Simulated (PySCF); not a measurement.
# Pt⁶⁰⁺, Pt⁶¹⁺, Pt⁶²⁺: ionisation energies in even-tempered 17s12p4d4f

Aim: the ionisation energy of platinum from differences of total energies, at each level of theory, and how far each lands from the tabulated value where there is one.

Method: unrestricted determinants in a Gaussian basis, no spin-orbit coupling in the energies. Code: PySCF 2.14.0.

## (1) The system

```
Element                                   : platinum (Z = 78)
Basis                                     : an even-tempered Gaussian basis (17 s from 17 bohr⁻², ratio 2.5; 12 p from 22 bohr⁻², ratio 2.5; 4 d from 89 bohr⁻², ratio 2.7; 4 f from 130 bohr⁻², ratio 2.7)
Hamiltonian                               : scalar relativity by spin-free X2C-1e
State 1                                   : Pt⁶⁰⁺: [Ar], closed-shell 1S
State 2                                   : Pt⁶¹⁺: [Ne] 3s2 3p5, 2P determinant
State 3                                   : Pt⁶²⁺: [Ne] 3s2 3p4, high-spin 3P determinant
Needed too, but not shown                 : Pt⁶³⁺ [Ne] 3s2 3p3 (4S)
Methods                                   : UHF, LDA, PBE, PBE0, r2SCAN, MN15, M06, MP2
Core shells frozen in the correlated runs : outer shells: 1s2 (for Pt⁶⁰⁺)
```

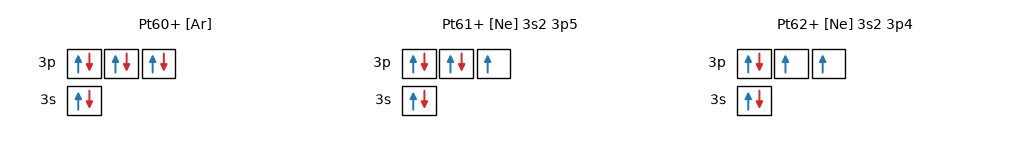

Outer shells as boxes.

One driver process ran all states and methods and kept the integrals in memory. Each run is shown as a PySCF script that sums up its settings (the driver passes frozen orbitals as a list and adds second-order terms of double hybrids); the logs are those of the runs themselves. The driver starts from symmetry-adapted Hartree-Fock orbitals, holds the occupation by maximum overlap and uses a logarithmic radial grid for functionals, so a plain start would take other cycles.

The integrals over 101 functions and the set-up took 0.21 s of CPU time.

## (2) Pt⁶⁰⁺

#### UHF

Input file input.py:

```python
from pyscf import gto, scf, dft, mp, cc
mol = gto.M(atom="Pt 0 0 0", charge=60, spin=0, symmetry="D2h",
            basis=gto.etbs([(0, 17, 17, 2.5), (1, 12, 22, 2.5), (2, 4, 89, 2.7), (3, 4, 130, 2.7)]),
            nucmod="G")
mf = scf.UHF(mol).sfx2c1e()
mf.irrep_nelec = {'Ag': (3, 3), 'B1u': (2, 2), 'B2u': (2, 2), 'B3u': (2, 2)}
mf.kernel()
```

What it wrote:

```text
damping factor = 0
level_shift factor = 0
DIIS = <class 'pyscf.scf.diis.CDIIS'>
diis_start_cycle = 1
diis_space = 10
diis_damp = 0
SCF conv_tol = 1e-09
SCF conv_tol_grad = None
number electrons alpha = 9  beta = 9
cycle= 1 E= -14568.1241406536  delta_E= 1.82e-11  |g|= 2.35e-06  |ddm|= 6.99e-07
converged SCF energy = -14568.1241406536  <S^2> = 1.4210855e-14  2S+1 = 1
```

CPU time 2.5 s on a shared host, the integrals not counted.

Orbital energies by shell (radii are means over both spins):

```tsv
shell	electrons	mean orbital energy (eV)	spread (eV)	rms radius (bohr)
1s	2	-83416.5	0	0.0194
2s	2	-18450.1	0	0.0774
2p	6	-16647.9	0	0.0706
3s	2	-7211.7	0	0.187
3p	6	-6661.3	0	0.187
```

⟨S²⟩ = 0.000, ⟨L²⟩ = 0.00.

Spin-orbit constants on these orbitals (cm⁻¹; bare nucleus, screened nucleus, mean field): 2p 8798000, 8572000, 8494000; 3p 2263000, 2205000, 2188000.

The p, d and f levels are scalar averages; spin-orbit coupling splits them strongly at this Z.

#### LDA

Changes to input.py:

```diff
@@ -4,3 +4,3 @@
             nucmod="G")
-mf = scf.UHF(mol).sfx2c1e()
+mf = dft.UKS(mol, xc="LDA,VWN").sfx2c1e()
 mf.irrep_nelec = {'Ag': (3, 3), 'B1u': (2, 2), 'B2u': (2, 2), 'B3u': (2, 2)}
```

What it wrote:

```text
damping factor = 0
level_shift factor = 0
DIIS = <class 'pyscf.scf.diis.CDIIS'>
diis_start_cycle = 1
diis_space = 10
diis_damp = 0
SCF conv_tol = 1e-09
SCF conv_tol_grad = None
number electrons alpha = 9  beta = 9
XC functionals = LDA,VWN
    P. A. M. Dirac.,  Math. Proc. Cambridge Philos. Soc. 26, 376 (1930)
    F. Bloch.,  Z. Phys. 57, 545 (1929)
    S. H. Vosko, L. Wilk, and M. Nusair.,  Can. J. Phys. 58, 1200 (1980)
cycle= 1 E= -14558.3756595634  delta_E= -0.0246  |g|= 0.0799  |ddm|= 0.0304
cycle= 2 E= -14558.3756645559  delta_E= -4.99e-06  |g|= 0.00393  |ddm|= 0.000399
cycle= 3 E= -14558.3756645799  delta_E= -2.4e-08  |g|= 9.64e-05  |ddm|= 3.37e-05
cycle= 4 E= -14558.3756645799  delta_E= -2.55e-11  |g|= 8.68e-07  |ddm|= 1.44e-06
converged SCF energy = -14558.3756645799  <S^2> = 1.7763568e-14  2S+1 = 1
```

It used 0.33 s of CPU time after the integrals (shared host).

#### PBE

Changes to input.py:

```diff
@@ -4,3 +4,3 @@
             nucmod="G")
-mf = dft.UKS(mol, xc="LDA,VWN").sfx2c1e()
+mf = dft.UKS(mol, xc="PBE").sfx2c1e()
 mf.irrep_nelec = {'Ag': (3, 3), 'B1u': (2, 2), 'B2u': (2, 2), 'B3u': (2, 2)}
```

What it wrote:

```text
damping factor = 0
level_shift factor = 0
DIIS = <class 'pyscf.scf.diis.CDIIS'>
diis_start_cycle = 1
diis_space = 10
diis_damp = 0
SCF conv_tol = 1e-09
SCF conv_tol_grad = None
number electrons alpha = 9  beta = 9
XC functionals = PBE
    J. P. Perdew, K. Burke, and M. Ernzerhof.,  Phys. Rev. Lett. 77, 3865 (1996)
    J. P. Perdew, K. Burke, and M. Ernzerhof.,  Phys. Rev. Lett. 78, 1396 (1997)
    J. P. Perdew, K. Burke, and M. Ernzerhof.,  Phys. Rev. Lett. 77, 3865 (1996)
    J. P. Perdew, K. Burke, and M. Ernzerhof.,  Phys. Rev. Lett. 78, 1396 (1997)
cycle= 1 E= -14570.271749932  delta_E= -0.0176  |g|= 0.0192  |ddm|= 0.0186
cycle= 2 E= -14570.271750473  delta_E= -5.41e-07  |g|= 0.000518  |ddm|= 0.000393
cycle= 3 E= -14570.2717504741  delta_E= -1.19e-09  |g|= 4.25e-05  |ddm|= 1.27e-05
cycle= 4 E= -14570.2717504741  delta_E= 1.27e-11  |g|= 2.95e-07  |ddm|= 6.01e-07
converged SCF energy = -14570.2717504741  <S^2> = 1.4210855e-14  2S+1 = 1
```

It used 0.43 s of CPU time after the integrals (shared host).

#### PBE0

Changes to input.py:

```diff
@@ -4,3 +4,3 @@
             nucmod="G")
-mf = dft.UKS(mol, xc="PBE").sfx2c1e()
+mf = dft.UKS(mol, xc="PBE0").sfx2c1e()
 mf.irrep_nelec = {'Ag': (3, 3), 'B1u': (2, 2), 'B2u': (2, 2), 'B3u': (2, 2)}
```

What it wrote:

```text
damping factor = 0
level_shift factor = 0
DIIS = <class 'pyscf.scf.diis.CDIIS'>
diis_start_cycle = 1
diis_space = 10
diis_damp = 0
SCF conv_tol = 1e-09
SCF conv_tol_grad = None
number electrons alpha = 9  beta = 9
XC functionals = PBE0
    C. Adamo and V. Barone.,  J. Chem. Phys. 110, 6158 (1999)
    M. Ernzerhof and G. E. Scuseria.,  J. Chem. Phys. 110, 5029 (1999)
cycle= 1 E= -14569.9521139932  delta_E= -0.00978  |g|= 0.0166  |ddm|= 0.0136
cycle= 2 E= -14569.9521142738  delta_E= -2.81e-07  |g|= 0.000297  |ddm|= 0.000314
cycle= 3 E= -14569.9521142741  delta_E= -2.82e-10  |g|= 2.22e-05  |ddm|= 4.75e-06
converged SCF energy = -14569.9521142741  <S^2> = 1.5987212e-14  2S+1 = 1
```

CPU time 0.64 s on a shared host, the integrals not counted.

#### r2SCAN

Changes to input.py:

```diff
@@ -4,3 +4,3 @@
             nucmod="G")
-mf = dft.UKS(mol, xc="PBE0").sfx2c1e()
+mf = dft.UKS(mol, xc="R2SCAN").sfx2c1e()
 mf.irrep_nelec = {'Ag': (3, 3), 'B1u': (2, 2), 'B2u': (2, 2), 'B3u': (2, 2)}
```

What it wrote:

```text
damping factor = 0
level_shift factor = 0
DIIS = <class 'pyscf.scf.diis.CDIIS'>
diis_start_cycle = 1
diis_space = 10
diis_damp = 0
SCF conv_tol = 1e-09
SCF conv_tol_grad = None
number electrons alpha = 9  beta = 9
XC functionals = R2SCAN
    J. W. Furness, A. D. Kaplan, J. Ning, J. P. Perdew, and J. Sun.,  J. Phys. Chem. Lett. 11, 8208-8215 (2020)
    J. W. Furness, A. D. Kaplan, J. Ning, J. P. Perdew, and J. Sun.,  J. Phys. Chem. Lett. 11, 9248-9248 (2020)
    J. W. Furness, A. D. Kaplan, J. Ning, J. P. Perdew, and J. Sun.,  J. Phys. Chem. Lett. 11, 8208-8215 (2020)
    J. W. Furness, A. D. Kaplan, J. Ning, J. P. Perdew, and J. Sun.,  J. Phys. Chem. Lett. 11, 9248-9248 (2020)
cycle= 1 E= -14570.208232594  delta_E= -0.00879  |g|= 0.0218  |ddm|= 0.0159
cycle= 2 E= -14570.2082327616  delta_E= -1.68e-07  |g|= 0.000596  |ddm|= 9.72e-05
cycle= 3 E= -14570.2082327622  delta_E= -5.31e-10  |g|= 2.88e-05  |ddm|= 5.3e-06
converged SCF energy = -14570.2082327622  <S^2> = 1.2434498e-14  2S+1 = 1
```

It used 0.74 s of CPU time after the integrals (shared host).

#### MN15

Changes to input.py:

```diff
@@ -4,3 +4,3 @@
             nucmod="G")
-mf = dft.UKS(mol, xc="R2SCAN").sfx2c1e()
+mf = dft.UKS(mol, xc="MN15").sfx2c1e()
 mf.irrep_nelec = {'Ag': (3, 3), 'B1u': (2, 2), 'B2u': (2, 2), 'B3u': (2, 2)}
```

What it wrote:

```text
damping factor = 0
level_shift factor = 0
DIIS = <class 'pyscf.scf.diis.CDIIS'>
diis_start_cycle = 1
diis_space = 10
diis_damp = 0
SCF conv_tol = 1e-09
SCF conv_tol_grad = None
number electrons alpha = 9  beta = 9
XC functionals = MN15
    H. S. Yu, X. He, S. L. Li, and D. G. Truhlar.,  Chem. Sci. 7, 5032-5051 (2016)
    H. S. Yu, X. He, S. L. Li, and D. G. Truhlar.,  Chem. Sci. 7, 5032-5051 (2016)
cycle= 1 E= -14584.7735023145  delta_E= -0.388  |g|= 2.25  |ddm|= 0.0971
cycle= 2 E= -14584.773929361  delta_E= -0.000427  |g|= 0.103  |ddm|= 0.00268
cycle= 3 E= -14584.773931022  delta_E= -1.66e-06  |g|= 0.00286  |ddm|= 0.000209
cycle= 4 E= -14584.7739310274  delta_E= -5.39e-09  |g|= 0.000101  |ddm|= 1.73e-05
cycle= 5 E= -14584.7739310274  delta_E= -1.82e-11  |g|= 4.97e-06  |ddm|= 9.37e-07
converged SCF energy = -14584.7739310274  <S^2> = 1.4210855e-14  2S+1 = 1
```

It used 1.5 s of CPU time after the integrals (shared host).

#### M06

Changes to input.py:

```diff
@@ -4,3 +4,3 @@
             nucmod="G")
-mf = dft.UKS(mol, xc="MN15").sfx2c1e()
+mf = dft.UKS(mol, xc="M06").sfx2c1e()
 mf.irrep_nelec = {'Ag': (3, 3), 'B1u': (2, 2), 'B2u': (2, 2), 'B3u': (2, 2)}
```

What it wrote:

```text
damping factor = 0
level_shift factor = 0
DIIS = <class 'pyscf.scf.diis.CDIIS'>
diis_start_cycle = 1
diis_space = 10
diis_damp = 0
SCF conv_tol = 1e-09
SCF conv_tol_grad = None
number electrons alpha = 9  beta = 9
XC functionals = M06
    Y. Zhao and D. G. Truhlar.,  Theor. Chem. Acc. 120, 215 (2008)
    Y. Zhao and D. G. Truhlar.,  Theor. Chem. Acc. 120, 215 (2008)
cycle= 1 E= -14570.7668563616  delta_E= -0.00833  |g|= 0.146  |ddm|= 0.0108
cycle= 2 E= -14570.7668568113  delta_E= -4.5e-07  |g|= 0.00114  |ddm|= 0.000136
cycle= 3 E= -14570.7668568114  delta_E= -1e-10  |g|= 1.12e-05  |ddm|= 2.91e-06
converged SCF energy = -14570.7668568114  <S^2> = 2.1316282e-14  2S+1 = 1
```

It used 1 s of CPU time after the integrals (shared host).

#### MP2 (outer shells)

Changes to input.py:

```diff
@@ -4,4 +4,5 @@
             nucmod="G")
-mf = dft.UKS(mol, xc="M06").sfx2c1e()
+mf = scf.UHF(mol).sfx2c1e()
 mf.irrep_nelec = {'Ag': (3, 3), 'B1u': (2, 2), 'B2u': (2, 2), 'B3u': (2, 2)}
 mf.kernel()
+mp.UMP2(mf, frozen=1).kernel()
```

This step left no log, only its results.

It used 0.51 s of CPU time after the integrals (shared host).

With 16 electrons correlated, the MP2 correlation energy is -0.70559 hartree (-0.20106 same spin, -0.50453 opposite spin); the SCS form gives -0.67245. Largest pairs of shells: 3p-3p -0.2074, 2p-2p -0.1937, 2p-3p -0.1318, 2s-2p -0.0586, 3s-3p -0.0380.

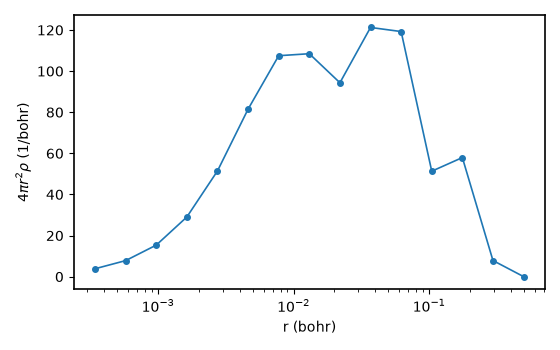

Radial density 4πr²ρ of Pt⁶⁰⁺ at UHF, without picture-change correction, at 15 stored radii joined by straight lines.

## (3) Pt⁶¹⁺

#### UHF

Input file input.py:

```python
from pyscf import gto, scf, dft, mp, cc
mol = gto.M(atom="Pt 0 0 0", charge=61, spin=1, symmetry="D2h",
            basis=gto.etbs([(0, 17, 17, 2.5), (1, 12, 22, 2.5), (2, 4, 89, 2.7), (3, 4, 130, 2.7)]),
            nucmod="G")
mf = scf.UHF(mol).sfx2c1e()
mf.irrep_nelec = {'Ag': (3, 3), 'B1u': (2, 2), 'B2u': (2, 2), 'B3u': (2, 1)}
mf.kernel()
```

What it wrote:

```text
damping factor = 0
level_shift factor = 0
DIIS = <class 'pyscf.scf.diis.CDIIS'>
diis_start_cycle = 1
diis_space = 10
diis_damp = 0
SCF conv_tol = 1e-09
SCF conv_tol_grad = None
number electrons alpha = 9  beta = 8
cycle= 1 E= -14323.3783180219  delta_E= -0.00779  |g|= 0.0677  |ddm|= 0.0207
cycle= 2 E= -14323.3783933211  delta_E= -7.53e-05  |g|= 0.00745  |ddm|= 0.00213
cycle= 3 E= -14323.3783942566  delta_E= -9.36e-07  |g|= 4.5e-05  |ddm|= 0.000262
cycle= 4 E= -14323.3783942566  delta_E= -2e-11  |g|= 1.24e-06  |ddm|= 1.04e-06
converged SCF energy = -14323.3783942566  <S^2> = 0.75023575  2S+1 = 2.0002357
```

It used 2.5 s of CPU time after the integrals (shared host).

The occupied shells:

```tsv
shell	electrons	mean orbital energy (eV)	spread (eV)	rms radius (bohr)
1s α	1	-83627.2	0	0.0194
1s β	1	-83618.9	0	0.0194
2s α	1	-18628.2	0	0.0773
2s β	1	-18623.1	0	0.0773
2p α	3	-16830.4	11.689	0.0705
2p β	3	-16820.4	10.094	0.0705
3s α	1	-7350.5	0	0.187
3s β	1	-7320.3	0	0.187
3p α	3	-6801.1	17.406	0.186
3p β	2	-6787.1	0	0.186
```

⟨S²⟩ = 0.750, ⟨L²⟩ = 2.00.

Spin-orbit constants on these orbitals (cm⁻¹; bare nucleus, screened nucleus, mean field): 3p 2290000, 2231000, 2215000. To first order in LS coupling the lowest level has J = 3/2 and lies 137 eV below the centre of the term.

Spin-orbit coupling, absent here, splits the open shell strongly.

#### LDA

Changes to input.py:

```diff
@@ -4,3 +4,3 @@
             nucmod="G")
-mf = scf.UHF(mol).sfx2c1e()
+mf = dft.UKS(mol, xc="LDA,VWN").sfx2c1e()
 mf.irrep_nelec = {'Ag': (3, 3), 'B1u': (2, 2), 'B2u': (2, 2), 'B3u': (2, 1)}
```

What it wrote:

```text
damping factor = 0
level_shift factor = 0
DIIS = <class 'pyscf.scf.diis.CDIIS'>
diis_start_cycle = 1
diis_space = 10
diis_damp = 0
SCF conv_tol = 1e-09
SCF conv_tol_grad = None
number electrons alpha = 9  beta = 8
XC functionals = LDA,VWN
    P. A. M. Dirac.,  Math. Proc. Cambridge Philos. Soc. 26, 376 (1930)
    F. Bloch.,  Z. Phys. 57, 545 (1929)
    S. H. Vosko, L. Wilk, and M. Nusair.,  Can. J. Phys. 58, 1200 (1980)
cycle= 1 E= -14313.6239703068  delta_E= -0.0273  |g|= 0.082  |ddm|= 0.0301
cycle= 2 E= -14313.6239776647  delta_E= -7.36e-06  |g|= 0.00399  |ddm|= 0.000542
cycle= 3 E= -14313.6239776902  delta_E= -2.55e-08  |g|= 9.15e-05  |ddm|= 3.46e-05
cycle= 4 E= -14313.6239776902  delta_E= -1.82e-11  |g|= 9.04e-07  |ddm|= 1.22e-06
converged SCF energy = -14313.6239776902  <S^2> = 0.75003395  2S+1 = 2.000034
```

It used 0.32 s of CPU time after the integrals (shared host).

#### PBE

Changes to input.py:

```diff
@@ -4,3 +4,3 @@
             nucmod="G")
-mf = dft.UKS(mol, xc="LDA,VWN").sfx2c1e()
+mf = dft.UKS(mol, xc="PBE").sfx2c1e()
 mf.irrep_nelec = {'Ag': (3, 3), 'B1u': (2, 2), 'B2u': (2, 2), 'B3u': (2, 1)}
```

What it wrote:

```text
damping factor = 0
level_shift factor = 0
DIIS = <class 'pyscf.scf.diis.CDIIS'>
diis_start_cycle = 1
diis_space = 10
diis_damp = 0
SCF conv_tol = 1e-09
SCF conv_tol_grad = None
number electrons alpha = 9  beta = 8
XC functionals = PBE
    J. P. Perdew, K. Burke, and M. Ernzerhof.,  Phys. Rev. Lett. 77, 3865 (1996)
    J. P. Perdew, K. Burke, and M. Ernzerhof.,  Phys. Rev. Lett. 78, 1396 (1997)
    J. P. Perdew, K. Burke, and M. Ernzerhof.,  Phys. Rev. Lett. 77, 3865 (1996)
    J. P. Perdew, K. Burke, and M. Ernzerhof.,  Phys. Rev. Lett. 78, 1396 (1997)
cycle= 1 E= -14325.4841726358  delta_E= -0.021  |g|= 0.028  |ddm|= 0.022
cycle= 2 E= -14325.4841749531  delta_E= -2.32e-06  |g|= 0.000564  |ddm|= 0.00047
cycle= 3 E= -14325.4841749545  delta_E= -1.38e-09  |g|= 2.27e-05  |ddm|= 9.84e-06
cycle= 4 E= -14325.4841749545  delta_E= 1.82e-12  |g|= 1.37e-06  |ddm|= 3.71e-07
converged SCF energy = -14325.4841749545  <S^2> = 0.75006151  2S+1 = 2.0000615
```

CPU time 0.42 s on a shared host, the integrals not counted.

#### PBE0

Changes to input.py:

```diff
@@ -4,3 +4,3 @@
             nucmod="G")
-mf = dft.UKS(mol, xc="PBE").sfx2c1e()
+mf = dft.UKS(mol, xc="PBE0").sfx2c1e()
 mf.irrep_nelec = {'Ag': (3, 3), 'B1u': (2, 2), 'B2u': (2, 2), 'B3u': (2, 1)}
```

What it wrote:

```text
damping factor = 0
level_shift factor = 0
DIIS = <class 'pyscf.scf.diis.CDIIS'>
diis_start_cycle = 1
diis_space = 10
diis_damp = 0
SCF conv_tol = 1e-09
SCF conv_tol_grad = None
number electrons alpha = 9  beta = 8
XC functionals = PBE0
    C. Adamo and V. Barone.,  J. Chem. Phys. 110, 6158 (1999)
    M. Ernzerhof and G. E. Scuseria.,  J. Chem. Phys. 110, 5029 (1999)
cycle= 1 E= -14325.1544330736  delta_E= -0.0139  |g|= 0.029  |ddm|= 0.0195
cycle= 2 E= -14325.1544389175  delta_E= -5.84e-06  |g|= 0.00101  |ddm|= 0.000661
cycle= 3 E= -14325.1544389294  delta_E= -1.19e-08  |g|= 2.64e-05  |ddm|= 2.88e-05
cycle= 4 E= -14325.1544389295  delta_E= -9.09e-12  |g|= 8.2e-07  |ddm|= 7.29e-07
converged SCF energy = -14325.1544389295  <S^2> = 0.75009426  2S+1 = 2.0000943
```

CPU time 0.77 s on a shared host, the integrals not counted.

#### r2SCAN

Changes to input.py:

```diff
@@ -4,3 +4,3 @@
             nucmod="G")
-mf = dft.UKS(mol, xc="PBE0").sfx2c1e()
+mf = dft.UKS(mol, xc="R2SCAN").sfx2c1e()
 mf.irrep_nelec = {'Ag': (3, 3), 'B1u': (2, 2), 'B2u': (2, 2), 'B3u': (2, 1)}
```

What it wrote:

```text
damping factor = 0
level_shift factor = 0
DIIS = <class 'pyscf.scf.diis.CDIIS'>
diis_start_cycle = 1
diis_space = 10
diis_damp = 0
SCF conv_tol = 1e-09
SCF conv_tol_grad = None
number electrons alpha = 9  beta = 8
XC functionals = R2SCAN
    J. W. Furness, A. D. Kaplan, J. Ning, J. P. Perdew, and J. Sun.,  J. Phys. Chem. Lett. 11, 8208-8215 (2020)
    J. W. Furness, A. D. Kaplan, J. Ning, J. P. Perdew, and J. Sun.,  J. Phys. Chem. Lett. 11, 9248-9248 (2020)
    J. W. Furness, A. D. Kaplan, J. Ning, J. P. Perdew, and J. Sun.,  J. Phys. Chem. Lett. 11, 8208-8215 (2020)
    J. W. Furness, A. D. Kaplan, J. Ning, J. P. Perdew, and J. Sun.,  J. Phys. Chem. Lett. 11, 9248-9248 (2020)
cycle= 1 E= -14325.3645665052  delta_E= -0.0139  |g|= 0.0353  |ddm|= 0.0229
cycle= 2 E= -14325.3645717603  delta_E= -5.26e-06  |g|= 0.00107  |ddm|= 0.000569
cycle= 3 E= -14325.364571767  delta_E= -6.74e-09  |g|= 3.56e-05  |ddm|= 2.04e-05
cycle= 4 E= -14325.364571767  delta_E= -9.09e-12  |g|= 1.24e-06  |ddm|= 5.13e-07
converged SCF energy = -14325.364571767  <S^2> = 0.75013875  2S+1 = 2.0001387
```

It used 0.91 s of CPU time after the integrals (shared host).

#### MN15

Changes to input.py:

```diff
@@ -4,3 +4,3 @@
             nucmod="G")
-mf = dft.UKS(mol, xc="R2SCAN").sfx2c1e()
+mf = dft.UKS(mol, xc="MN15").sfx2c1e()
 mf.irrep_nelec = {'Ag': (3, 3), 'B1u': (2, 2), 'B2u': (2, 2), 'B3u': (2, 1)}
```

What it wrote:

```text
damping factor = 0
level_shift factor = 0
DIIS = <class 'pyscf.scf.diis.CDIIS'>
diis_start_cycle = 1
diis_space = 10
diis_damp = 0
SCF conv_tol = 1e-09
SCF conv_tol_grad = None
number electrons alpha = 9  beta = 8
XC functionals = MN15
    H. S. Yu, X. He, S. L. Li, and D. G. Truhlar.,  Chem. Sci. 7, 5032-5051 (2016)
    H. S. Yu, X. He, S. L. Li, and D. G. Truhlar.,  Chem. Sci. 7, 5032-5051 (2016)
cycle= 1 E= -14339.7647051121  delta_E= -0.38  |g|= 2.26  |ddm|= 0.0972
cycle= 2 E= -14339.7651069746  delta_E= -0.000402  |g|= 0.103  |ddm|= 0.00269
cycle= 3 E= -14339.7651082474  delta_E= -1.27e-06  |g|= 0.00265  |ddm|= 0.000163
cycle= 4 E= -14339.7651082505  delta_E= -3.09e-09  |g|= 7.93e-05  |ddm|= 1.25e-05
cycle= 5 E= -14339.7651082505  delta_E= -1.27e-11  |g|= 4.13e-06  |ddm|= 6.56e-07
converged SCF energy = -14339.7651082505  <S^2> = 0.75003449  2S+1 = 2.0000345
```

CPU time 1.5 s on a shared host, the integrals not counted.

#### M06

Changes to input.py:

```diff
@@ -4,3 +4,3 @@
             nucmod="G")
-mf = dft.UKS(mol, xc="MN15").sfx2c1e()
+mf = dft.UKS(mol, xc="M06").sfx2c1e()
 mf.irrep_nelec = {'Ag': (3, 3), 'B1u': (2, 2), 'B2u': (2, 2), 'B3u': (2, 1)}
```

What it wrote:

```text
damping factor = 0
level_shift factor = 0
DIIS = <class 'pyscf.scf.diis.CDIIS'>
diis_start_cycle = 1
diis_space = 10
diis_damp = 0
SCF conv_tol = 1e-09
SCF conv_tol_grad = None
number electrons alpha = 9  beta = 8
XC functionals = M06
    Y. Zhao and D. G. Truhlar.,  Theor. Chem. Acc. 120, 215 (2008)
    Y. Zhao and D. G. Truhlar.,  Theor. Chem. Acc. 120, 215 (2008)
cycle= 1 E= -14325.9407037192  delta_E= -0.0126  |g|= 0.148  |ddm|= 0.0174
cycle= 2 E= -14325.9407079382  delta_E= -4.22e-06  |g|= 0.00143  |ddm|= 0.000511
cycle= 3 E= -14325.9407079454  delta_E= -7.18e-09  |g|= 3.55e-05  |ddm|= 2.21e-05
cycle= 4 E= -14325.9407079454  delta_E= -1.82e-11  |g|= 1.18e-06  |ddm|= 9.33e-07
converged SCF energy = -14325.9407079454  <S^2> = 0.7500674  2S+1 = 2.0000674
```

It used 1.3 s of CPU time after the integrals (shared host).

#### MP2 (outer shells)

Changes to input.py:

```diff
@@ -4,4 +4,5 @@
             nucmod="G")
-mf = dft.UKS(mol, xc="M06").sfx2c1e()
+mf = scf.UHF(mol).sfx2c1e()
 mf.irrep_nelec = {'Ag': (3, 3), 'B1u': (2, 2), 'B2u': (2, 2), 'B3u': (2, 1)}
 mf.kernel()
+mp.UMP2(mf, frozen=1).kernel()
```

This step left no log, only its results.

CPU time 0.53 s on a shared host, the integrals not counted.

With 15 electrons correlated, the MP2 correlation energy is -0.66246 hartree (-0.18354 same spin, -0.47892 opposite spin); the SCS form gives -0.63589. Largest pairs of shells: 2p-2p -0.1983, 3p-3p -0.1429, 2p-3p -0.1147, 3s-3p -0.0655, 2s-2p -0.0602.

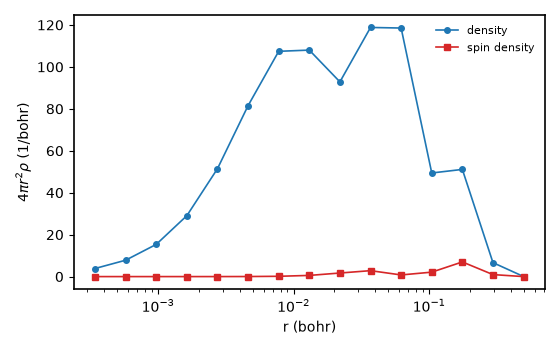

Radial density 4πr²ρ of Pt⁶¹⁺ at UHF, without picture-change correction, at 15 stored radii joined by straight lines.

(Part 1 of 2 ends here.)
